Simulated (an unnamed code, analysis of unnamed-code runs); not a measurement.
**P_Si in SiO2 (P3_121), charge −1**

How does the lattice of SiO2 (P3_121) respond to P_Si at charge −1, and which states lie at the filling edge? The model is a cell of 72 host atoms with 1 Si taken out and 1 P put in.

Method: plane-wave PAW DFT, PBE; relaxation and single points of a defect supercell at fixed charge in a uniform background, in the unnamed code.

## 1. The structure

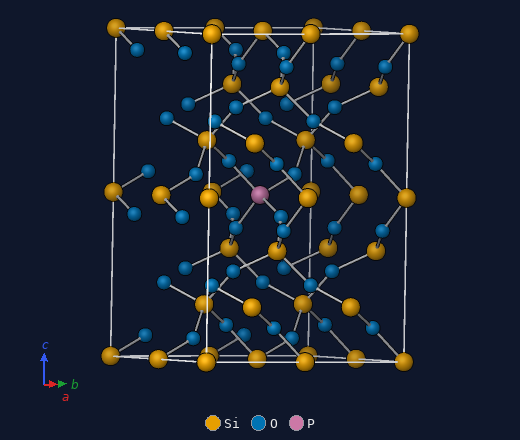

Start, viewed slightly off an axis; silicon orange, oxygen blue, phosphorus pink. Bonds to atoms that aren't drawn are left out. Some periodic images of atoms are drawn too.

The cell holds 72 atoms: 23 Si, 48 O and 1 P. Its edges and angles: a = 10.042 Å, b = 10.042 Å, c = 11.019 Å, α = 90.0°, β = 90.0°, γ = 120.0°. It derives from SiO2 (space group P3_121). Nearest the centre at fractional (0.262, 0.262, 0.500): P10 at 0.00 Å, O14 at 1.63 Å, O9 at 1.63 Å, O4 at 1.63 Å, O16 at 1.63 Å, Si12 at 3.12 Å, Si30 at 3.12 Å, Si2 at 3.12 Å. The cell carries charge −1.

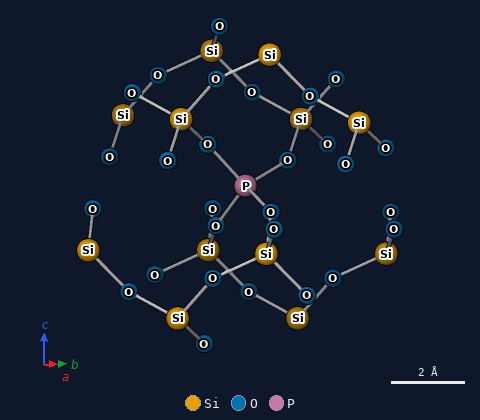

The atoms within 5 Å of the centre.

The host's dielectric constants go in as inputs: (2.49, 2.49, 2.52) for the electrons alone, (4.64, 4.64, 4.86) with the ions, computed on the host (DFPT, PBEsol, on the r2SCAN cell), and a cell off the functional's own equilibrium shifts the ionic part.

The cell's shortest repeat is 10.0 Å.

## 2. Geometry, PBE

Random displacements of about 0.05 Å break the site symmetry at the start, so that the relaxation can reach a distorted minimum if there is one. Forces are taken at the zone centre alone. The cell holds 1 electron more than the neutral one, with a uniform background that keeps it neutral on the whole.

qm1.relax_smeared/input.yaml

```yaml
crystal:
  lattice:
    - [10.04161212, 0.0, 0.0]
    - [-5.02080606, 8.69629119, 0.0]
    - [0.0, 0.0, 11.01850023]
  atoms:
    - { symbol: Si, position: [0.26176461, 0.26176461, 0.0] }
    - { symbol: Si, position: [0.0, 0.23823539, 0.33333333] }
    - { symbol: Si, position: [0.23823539, 0.0, 0.16666667] }
    - { symbol: O, position: [0.1279374, 0.20722399, 0.39723509] }
    - { symbol: O, position: [0.29277601, 0.42071341, 0.06390176] }
    - { symbol: O, position: [0.07928659, 0.3720626, 0.23056842] }
    - { symbol: O, position: [0.20722399, 0.1279374, 0.10276491] }
    - { symbol: O, position: [0.3720626, 0.07928659, 0.26943158] }
    - { symbol: O, position: [0.42071341, 0.29277601, 0.43609824] }
    - { symbol: P, position: [0.26176461, 0.26176461, 0.5] }
    - { symbol: Si, position: [0.0, 0.23823539, 0.83333333] }
    - { symbol: Si, position: [0.23823539, 0.0, 0.66666667] }
    - { symbol: O, position: [0.1279374, 0.20722399, 0.89723509] }
    - { symbol: O, position: [0.29277601, 0.42071341, 0.56390176] }
    - { symbol: O, position: [0.07928659, 0.3720626, 0.73056842] }
    - { symbol: O, position: [0.20722399, 0.1279374, 0.60276491] }
    - { symbol: O, position: [0.3720626, 0.07928659, 0.76943158] }
    - { symbol: O, position: [0.42071341, 0.29277601, 0.93609824] }
    - { symbol: Si, position: [0.26176461, 0.76176461, 0.0] }
    - { symbol: Si, position: [0.0, 0.73823539, 0.33333333] }
    - { symbol: Si, position: [0.23823539, 0.5, 0.16666667] }
    - { symbol: O, position: [0.1279374, 0.70722399, 0.39723509] }
    - { symbol: O, position: [0.29277601, 0.92071341, 0.06390176] }
    - { symbol: O, position: [0.07928659, 0.8720626, 0.23056842] }
    - { symbol: O, position: [0.20722399, 0.6279374, 0.10276491] }
    - { symbol: O, position: [0.3720626, 0.57928659, 0.26943158] }
    - { symbol: O, position: [0.42071341, 0.79277601, 0.43609824] }
    - { symbol: Si, position: [0.26176461, 0.76176461, 0.5] }
    - { symbol: Si, position: [0.0, 0.73823539, 0.83333333] }
    - { symbol: Si, position: [0.23823539, 0.5, 0.66666667] }
    - { symbol: O, position: [0.1279374, 0.70722399, 0.89723509] }
    - { symbol: O, position: [0.29277601, 0.92071341, 0.56390176] }
    - { symbol: O, position: [0.07928659, 0.8720626, 0.73056842] }
    - { symbol: O, position: [0.20722399, 0.6279374, 0.60276491] }
    - { symbol: O, position: [0.3720626, 0.57928659, 0.76943158] }
    - { symbol: O, position: [0.42071341, 0.79277601, 0.93609824] }
    - { symbol: Si, position: [0.76176461, 0.26176461, 0.0] }
    - { symbol: Si, position: [0.5, 0.23823539, 0.33333333] }
    - { symbol: Si, position: [0.73823539, 0.0, 0.16666667] }
    - { symbol: O, position: [0.6279374, 0.20722399, 0.39723509] }
    - { symbol: O, position: [0.79277601, 0.42071341, 0.06390176] }
    - { symbol: O, position: [0.57928659, 0.3720626, 0.23056842] }
    - { symbol: O, position: [0.70722399, 0.1279374, 0.10276491] }
    - { symbol: O, position: [0.8720626, 0.07928659, 0.26943158] }
    - { symbol: O, position: [0.92071341, 0.29277601, 0.43609824] }
    - { symbol: Si, position: [0.76176461, 0.26176461, 0.5] }
    - { symbol: Si, position: [0.5, 0.23823539, 0.83333333] }
    - { symbol: Si, position: [0.73823539, 0.0, 0.66666667] }
    - { symbol: O, position: [0.6279374, 0.20722399, 0.89723509] }
    - { symbol: O, position: [0.79277601, 0.42071341, 0.56390176] }
    - { symbol: O, position: [0.57928659, 0.3720626, 0.73056842] }
    - { symbol: O, position: [0.70722399, 0.1279374, 0.60276491] }
    - { symbol: O, position: [0.8720626, 0.07928659, 0.76943158] }
    - { symbol: O, position: [0.92071341, 0.29277601, 0.93609824] }
    - { symbol: Si, position: [0.76176461, 0.76176461, 0.0] }
    - { symbol: Si, position: [0.5, 0.73823539, 0.33333333] }
    - { symbol: Si, position: [0.73823539, 0.5, 0.16666667] }
    - { symbol: O, position: [0.6279374, 0.70722399, 0.39723509] }
    - { symbol: O, position: [0.79277601, 0.92071341, 0.06390176] }
    - { symbol: O, position: [0.57928659, 0.8720626, 0.23056842] }
    - { symbol: O, position: [0.70722399, 0.6279374, 0.10276491] }
    - { symbol: O, position: [0.8720626, 0.57928659, 0.26943158] }
    - { symbol: O, position: [0.92071341, 0.79277601, 0.43609824] }
    - { symbol: Si, position: [0.76176461, 0.76176461, 0.5] }
    - { symbol: Si, position: [0.5, 0.73823539, 0.83333333] }
    - { symbol: Si, position: [0.73823539, 0.5, 0.66666667] }
    - { symbol: O, position: [0.6279374, 0.70722399, 0.89723509] }
    - { symbol: O, position: [0.79277601, 0.92071341, 0.56390176] }
    - { symbol: O, position: [0.57928659, 0.8720626, 0.73056842] }
    - { symbol: O, position: [0.70722399, 0.6279374, 0.60276491] }
    - { symbol: O, position: [0.8720626, 0.57928659, 0.76943158] }
    - { symbol: O, position: [0.92071341, 0.79277601, 0.93609824] }
  host:
    repeats: [2, 2, 2]
    atoms:
      - { symbol: Si, position: [0.52352922, 0.52352922, 0.0] }
      - { symbol: Si, position: [0.0, 0.47647078, 0.66666667] }
      # ... 7 more atoms of the perfect host
total_charge: -1
basis:
  ecutwfc: 420
  xc_grid: 2
hamiltonian:
  xc: pbe
  pseudopotentials: { kind: paw, paw: { folder: soft_1 } }
kpoints:
  mp_grid: { grid: [1, 1, 1] }
scf:
  occupations: { method: fermi_dirac, width: 0.01 }
  max_iter: 100
output:
  forces: true
  charged_corrections:
    epsilon: [2.49, 2.49, 2.52]
    static_epsilon: [4.64, 4.64, 4.86]
    defect_position: [0.261765, 0.261765, 0.5]
relax:
  f_tol: 0.01
  max_steps: 80
  random_displacement: { amplitude: 0.05, seed: 8796 }
checkpoint:
  write: "../qm1.relax_smeared.run"
  compress: false
  write_wavefunctions: true
  write_every: 100000
```

Started as:

```
dft run input.yaml --threads 4 --pin off --max-ram 7536MiB --backend cpu --events-out ev --progress --plain --runs-dir out
```

Numbers of over 12 decimals in the logs are rounded to 6 here.

The log of the run:

```text
[... repeated set-up lines and file paths are left out, and long positions are rounded to six places ...]
Engine: dft, aarch64-unknown-linux-gnu
Pseudopotentials: kind: paw
Pseudopotential: Si, paw, valence charge 4, recommended cutoff 420 eV (normal), soft_1/Si.paw
Pseudopotential: O, paw, valence charge 6, recommended cutoff 420 eV (normal), soft_1/O.paw
Pseudopotential: P, paw, valence charge 5, recommended cutoff 420 eV (normal), soft_1/P.paw
Functional definition: PBE
  parameter kappa = 0.804
  parameter beta = 0.066725
  exchange = pbe_x(kappa = kappa, mu = beta*pi^2/3)
  correlation = pbe_c(beta = beta)
Crystal: 72 atoms, lattice volume = 962.188 Å³
Basis set: ecut = 420 eV, 18793 PW (Γ), exchange–correlation on 144×144×150 points (8 copies of the dense FFT grid, shifted against one another)
Bands: 265, of which v1, the nominal top of the filled ones, is band 193 counted from 1 (192 counted from 0)
Symmetry: 1 space group operations
k-points: 1
Non-local potential: Si, projectors of the file, l = 0: 2, l = 1: 2, l = 2: 1
Non-local potential: O, projectors of the file, l = 0: 2, l = 1: 2, l = 2: 1
Non-local potential: P, projectors of the file, l = 0: 2, l = 1: 2, l = 2: 1
PAW form: soft (Blöchl's): semilocal exchange-correlation on the pseudo side does not see the compensation charge
PAW one-centre angular grid: Si, 110 points (default); XC on 64 Gauss nodes
PAW one-centre angular grid: O, 110 points (default); XC on 64 Gauss nodes
PAW one-centre angular grid: P, 110 points (default); XC on 64 Gauss nodes
Initial density: superposition of atomic densities (chi_scale 0.1, normalization cell, long waves kept (reshape's long-wave potential 0.07 eV rms))
Initial wavefunctions: pseudopotential atomic-orbital guess
Functional: x = pbe(κ = 0.804, μ = 0.219515), c = pbe(β = 0.066725)
SCF iter   1: F=—  HF=-42718.106192 eV  |F-HF|=—  |Δ(HF+E_count)|=         —  Δρ=1.22e-1  dr2=1.33e2  ethr=3.10e-3  ⟨swp⟩=7.0  Hψ=1175  notcnv=0  defer=43
preconditioner: auto → Resta (q_TF=auto, 2.343 Å⁻¹)  ε∞=3.1  [insulator: Δε(μ)=1.348 eV  Ē_g=13.912 eV  σ=0.010 eV  W_gap=1.00  n_scr=212 (ndim 8)  ℏωp=20.4 eV  f_vac=0.013  D(μ)=0.00/eV (n_scr^D=0)  ε∞_Penn≈3.1]
SCF iter   2: F=—  HF=-42682.387613 eV  |F-HF|=—  |Δ(HF+E_count)|=    3.57e1  Δρ=4.13e-2  dr2=7.19e0  ethr=3.10e-3  ⟨swp⟩=5.0  Hψ=645  notcnv=0  defer=65
SCF iter   3: F=—  HF=-42681.934986 eV  |F-HF|=—  |Δ(HF+E_count)|=   4.53e-1  Δρ=2.06e-2  dr2=2.26e0  ethr=1.86e-3  ⟨swp⟩=2.0  Hψ=312  notcnv=0  defer=65
SCF iter   4: F=—  HF=-42682.096041 eV  |F-HF|=—  |Δ(HF+E_count)|=   1.61e-1  Δρ=6.27e-3  dr2=5.39e-1  ethr=5.86e-4  ⟨swp⟩=5.0  Hψ=411  notcnv=0  defer=65
SCF iter   5: F=—  HF=-42682.030174 eV  |F-HF|=—  |Δ(HF+E_count)|=   6.59e-2  Δρ=1.60e-3  dr2=2.25e-2  ethr=1.40e-4  ⟨swp⟩=4.0  Hψ=465  notcnv=0  defer=65
SCF iter   6: F=—  HF=-42682.060277 eV  |F-HF|=—  |Δ(HF+E_count)|=   3.01e-2  Δρ=9.02e-4  dr2=7.85e-3  ethr=5.84e-6  ⟨swp⟩=4.0  Hψ=411  notcnv=0  defer=65
SCF iter   7: F=—  HF=-42682.061121 eV  |F-HF|=—  |Δ(HF+E_count)|=   8.44e-4  Δρ=2.51e-4  dr2=5.70e-4  ethr=2.03e-6  ⟨swp⟩=3.0  Hψ=360  notcnv=0  defer=65
SCF iter   8: F=—  HF=-42682.060950 eV  |F-HF|=—  |Δ(HF+E_count)|=   1.71e-4  Δρ=9.40e-5  dr2=6.99e-5  ethr=1.48e-7  ⟨swp⟩=2.0  Hψ=465  notcnv=0  defer=65
SCF iter   9: F=—  HF=-42682.061015 eV  |F-HF|=—  |Δ(HF+E_count)|=   6.52e-5  Δρ=4.54e-5  dr2=1.58e-5  ethr=1.81e-8  ⟨swp⟩=2.0  Hψ=378  notcnv=0  defer=65
SCF iter  10: F=-42682.061022 eV  HF=-42682.061021 eV  |F-HF|=1.20e-6  |Δ(HF+E_count)|=   6.23e-6  Δρ=1.28e-5  dr2=1.27e-6  ethr=6.48e-10  ⟨swp⟩=4.0  Hψ=1157  notcnv=0
SCF 1 converged in 10 iterations: F = -42682.061022 eV  dr2 = 1.27e-6
  greatest PAW one-centre occupation: 0.871 electrons in one spin orbital (limit 2), on the O atom at site 8 (counted from 0), in its partial waves of l = 0
relax step   1: F+E_penalty+E_count = -42682.06102235 eV  Δ(F+E_penalty+E_count) = +0.000e0 eV  max|allowed force component| = 4.077e0 eV/Å  Δτ_max = 0.0000 Å  (10 SCF iters, dr2 threshold 2.50e-6 eV, accepted)
[... the SCF cycles and remarks between the steps are left out from here to the last step ...]
relax step   2: F+E_penalty+E_count = -42683.71424394 eV  Δ(F+E_penalty+E_count) = -1.653e0 eV  max|allowed force component| = 2.530e0 eV/Å  Δτ_max = 0.0341 Å  (6 SCF iters, dr2 threshold 1.00e-4 eV, accepted)
relax step   3: F+E_penalty+E_count = -42684.68196544 eV  Δ(F+E_penalty+E_count) = -9.677e-1 eV  max|allowed force component| = 1.752e0 eV/Å  Δτ_max = 0.1053 Å  (6 SCF iters, dr2 threshold 1.00e-4 eV, accepted)
relax step   4: F+E_penalty+E_count = -42684.96506536 eV  Δ(F+E_penalty+E_count) = -2.831e-1 eV  max|allowed force component| = 4.670e-1 eV/Å  Δτ_max = 0.1788 Å  (6 SCF iters, dr2 threshold 1.00e-4 eV, accepted)
relax step   5: F+E_penalty+E_count = -42685.07824594 eV  Δ(F+E_penalty+E_count) = -1.132e-1 eV  max|allowed force component| = 1.493e-1 eV/Å  Δτ_max = 0.0956 Å  (6 SCF iters, dr2 threshold 1.55e-5 eV, accepted)
relax step   6: F+E_penalty+E_count = -42685.09067950 eV  Δ(F+E_penalty+E_count) = -1.243e-2 eV  max|allowed force component| = 9.490e-2 eV/Å  Δτ_max = 0.0460 Å  (7 SCF iters, dr2 threshold 1.58e-6 eV, accepted)
relax step   7: F+E_penalty+E_count = -42685.09223464 eV  Δ(F+E_penalty+E_count) = -1.555e-3 eV  max|allowed force component| = 4.409e-2 eV/Å  Δτ_max = 0.0167 Å  (6 SCF iters, dr2 threshold 9.20e-7 eV, accepted)
relax step   8: F+E_penalty+E_count = -42685.09259392 eV  Δ(F+E_penalty+E_count) = -3.593e-4 eV  max|allowed force component| = 1.072e-2 eV/Å  Δτ_max = 0.0046 Å  (5 SCF iters, dr2 threshold 4.20e-7 eV, accepted)
SCF iter   1: F=—  HF=-42685.093433 eV  |F-HF|=—  |Δ(HF+E_count)|=         —  Δρ=1.43e-4  dr2=1.26e-4  ethr=3.70e-7  ⟨swp⟩=4.0  Hψ=632  notcnv=0  defer=64
SCF iter   2: F=—  HF=-42685.093412 eV  |F-HF|=—  |Δ(HF+E_count)|=   2.14e-5  Δρ=7.64e-5  dr2=3.66e-5  ethr=3.26e-8  ⟨swp⟩=3.0  Hψ=450  notcnv=0  defer=64
SCF iter   3: F=—  HF=-42685.092616 eV  |F-HF|=—  |Δ(HF+E_count)|=   7.95e-4  Δρ=2.30e-5  dr2=3.39e-6  ethr=9.48e-9  ⟨swp⟩=2.0  Hψ=366  notcnv=0  defer=64
SCF iter   4: F=—  HF=-42685.092616 eV  |F-HF|=—  |Δ(HF+E_count)|=   7.21e-7  Δρ=6.85e-6  dr2=2.19e-7  ethr=8.79e-10  ⟨swp⟩=3.0  Hψ=395  notcnv=0  defer=64
SCF iter   5: F=-42685.092616 eV  HF=-42685.092616 eV  |F-HF|=7.57e-10  |Δ(HF+E_count)|=   7.68e-8  Δρ=1.53e-6  dr2=2.14e-8  ethr=2.59e-11  ⟨swp⟩=5.0  Hψ=894  notcnv=0
SCF 9 converged in 5 iterations: F = -42685.092616 eV  dr2 = 2.14e-8
relax step   9: F+E_penalty+E_count = -42685.09261563 eV  Δ(F+E_penalty+E_count) = -2.171e-5 eV  max|allowed force component| = 1.227e-3 eV/Å  Δτ_max = 0.0021 Å  (5 SCF iters, accepted)
NSCF: frozen V_eff on 1 k-points
the band table was solved once a step of the walk had ended and its energy, with any forces and stress, was formed, with the checks that follow a solve (1318 applications of the Hamiltonian). They found nothing against the state; [...]
SCF converged after 5 iterations
Free energy (F): -42685.092616 eV
Harris-Foulkes:  -42685.092616 eV  (|F-HF|=7.57e-10)
Internal energy: -42685.092616 eV  (E = F + TS)
E sigma→0 (E₀):  -42685.092616 eV
Fermi energy:    8.204831 eV
--- Per-component energies (eV) ---
  E_band       = -1844.055315
  E_kinetic    = 9340.607522
  E_local      = -24222.748996  (includes V_loc(G=0)·N_el)
  E_nonlocal   = 3037.086763
  E_hartree    = 8888.566477
  E_xc         = -4840.938243
  E_vxc        = -5589.005011  (∫ρ·V_xc dr)
  E_paw        = -20183.361435  (= ΣΔE_a)
  E_vpaw       = -2187.166650  (= ΣTr[D̂ρ^β])
  E_aug_tail   = 0.039792  (compensation charges beyond the density's cutoff)
  E_ewald      = -14704.344496
  E_smearing   = -0.000000  (= −TS)
  E_closure    = 0.000000  (closes the sum)
  E_deformation_potential = -11.184444  (in the stress; not in F)
  Σ components = -42685.092616   (vs F -42685.092616, Δ=0.00e0)
--- Forces (eV/Å), atoms counted from 1 ---
  atom   1  Si    -0.00000143     0.00007810    -0.00016940
  atom   2  Si     0.00068994    -0.00035084     0.00066847
  [... 1 atom left out ...]
  atom   4  O      0.00086671     0.00057924     0.00092122
  [... 3 atoms left out ...]
  atom   8  O     -0.00044497     0.00041981     0.00014328
  atom   9  O      0.00054502     0.00050093     0.00012628
  atom  10  P     -0.00054231    -0.00047708     0.00000087
  [... 1 atom left out ...]
  atom  12  Si    -0.00081118    -0.00005624    -0.00101385
  [... 1 atom left out ...]
  atom  14  O     -0.00012134     0.00068963     0.00020024
  [... 1 atom left out ...]
  atom  16  O      0.00047281     0.00075172    -0.00097063
  [... 13 atoms left out ...]
  atom  30  Si    -0.00070911    -0.00025276     0.00076929
  [... 7 atoms left out ...]
  atom  38  Si     0.00038872    -0.00076539    -0.00122696
  [... 34 atoms left out ...]
  max |Σ_I F_I| component: 4.97e-6 eV/Å
--- Charged-cell corrections in eV (Makov–Payne, q = -1.000 e, ε = [4.640, 4.640, 4.860]) ---
  F (periodic)     = -42685.092616  (uncorrected; the corrections below are reported, never added to it)
  E_corr1          = +0.439665  (monopole, q²α_M/2ε̄L, of the cell on which ε is isotropic)
  F Makov-Payne    = -42684.652950  (F + E_corr1; no measured alignment; for a localised charge, not one spread in a band: unchecked)
  no potential alignment in this run, which stands beside a crystal: run the host's input off dft write-host-input, and read the two finished runs by dft place-levels (neither reads a slab, a wire or a sheet, whose cell leaves a vacuum)
--- Band table (eV) ---
  k-point 0: bands = ["-18.7375", "-17.0961", "-17.0249", "-16.9698", [... 257 left out ...] "13.3767", "13.4667", "13.4789", "13.4895"]
--- Relaxed structure (9 steps of the walk, 9 accepted, 0 SCFs on fresh bases) ---
  F+E_penalty+E_count = -42685.09261563 eV   max|allowed force component| = 1.227e-3 eV/Å
  atoms:
    - { symbol: Si, position: [0.262099, 0.261932, 9.228006471931703e-5] }
    - { symbol: Si, position: [-0.001707, 0.238270, 0.333080] }
    [... 1 atom left out ...]
    - { symbol: O, position: [0.131248, 0.205469, 0.400493] }
    [... 3 atoms left out ...]
    - { symbol: O, position: [0.366691, 0.076282, 0.273048] }
    - { symbol: O, position: [0.415043, 0.292205, 0.439864] }
    - { symbol: P, position: [0.260172, 0.260050, 0.500095] }
    [... 1 atom left out ...]
    - { symbol: Si, position: [0.238438, -0.001791, 0.667108] }
    [... 1 atom left out ...]
    - { symbol: O, position: [0.292368, 0.414945, 0.560306] }
    [... 1 atom left out ...]
    - { symbol: O, position: [0.205609, 0.131165, 0.599727] }
    [... 13 atoms left out ...]
    - { symbol: Si, position: [0.235834, 0.498716, 0.667512] }
    [... 7 atoms left out ...]
    - { symbol: Si, position: [0.498791, 0.235629, 0.332672] }
    [... 34 atoms left out ...]
```

Run time: 46 s. Hardware: 4 threads of Arm Neoverse V2, shared host; peak memory 1.1 GiB; 2.9 min of CPU time.

Relaxation path:

```csv
step,energy less that of the first step (eV),largest force component (eV/Å)
1,0.0000,4.0768
2,-1.6532,2.5300
3,-2.6209,1.7520
4,-2.9040,0.4670
5,-3.0172,0.1493
6,-3.0297,0.0949
7,-3.0312,0.0441
8,-3.0316,0.0107
9,-3.0316,0.0012
```

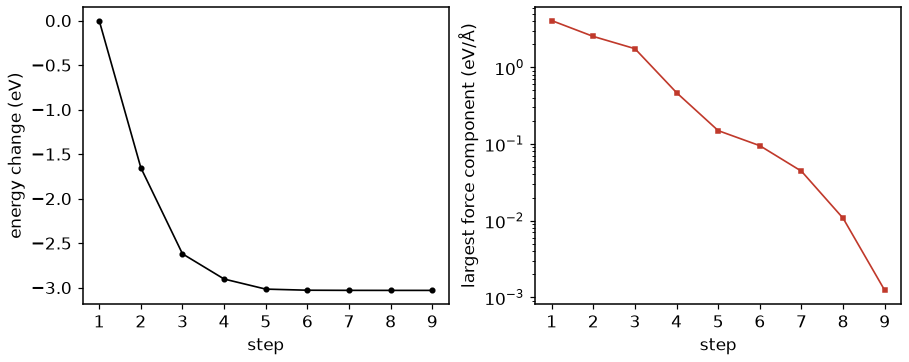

Energy and largest force along the relaxation.

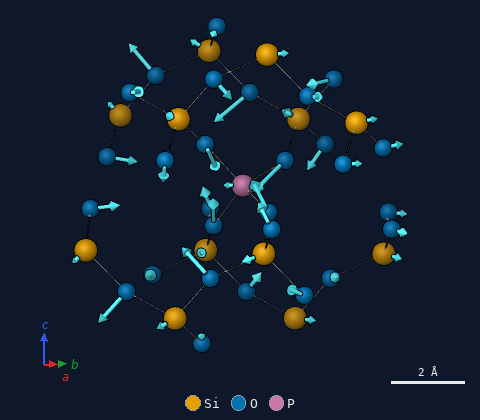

Displacements in the relaxation from the typed sites near the centre, exaggerated; the longest in the cell stands for 0.07 Å.

The atoms that moved most (Å, from the sites as typed, ahead of the random displacement):

```csv
atom,dx,dy,dz,length
O9,-0.055,-0.005,0.041,0.069
O14,0.024,-0.050,-0.041,0.068
O8,-0.040,-0.026,0.039,0.061
O15,-0.002,-0.047,-0.039,0.061
O16,-0.034,0.028,-0.034,0.056
O4,0.041,-0.015,0.035,0.056
O24,-0.019,-0.030,-0.040,0.053
O53,-0.016,-0.031,0.039,0.053
```

The largest force component ends at 0.0012 eV/Å, within the tolerance of 0.01 eV/Å. The energy fell by 3.03 eV, counted from the randomly displaced start.

Neighbours of P10 at the end:

```csv
atom,distance (Å)
O14,1.569
O9,1.569
O4,1.572
O16,1.572
Si12,3.126
Si2,3.126
Si30,3.129
Si38,3.129
```

(Part 1 of 2 ends here.)

[Logs are printed without paths, hosts, clocks, repeated set-up lines and the standing remarks that a program may print on its own settings, such as how far it seeks lower states.]

[Hosts, paths, dates, database ids (printed as entryN), source tags and the programs' standing remarks are cut or masked in the printed files.]

[A defect's name tells the site on which it was built; relaxed atoms can leave that site.]

[For some hosts the program warned that the k-mesh of the response run may be too coarse for force constants and the static dielectric constant; such warnings are not shown here.]
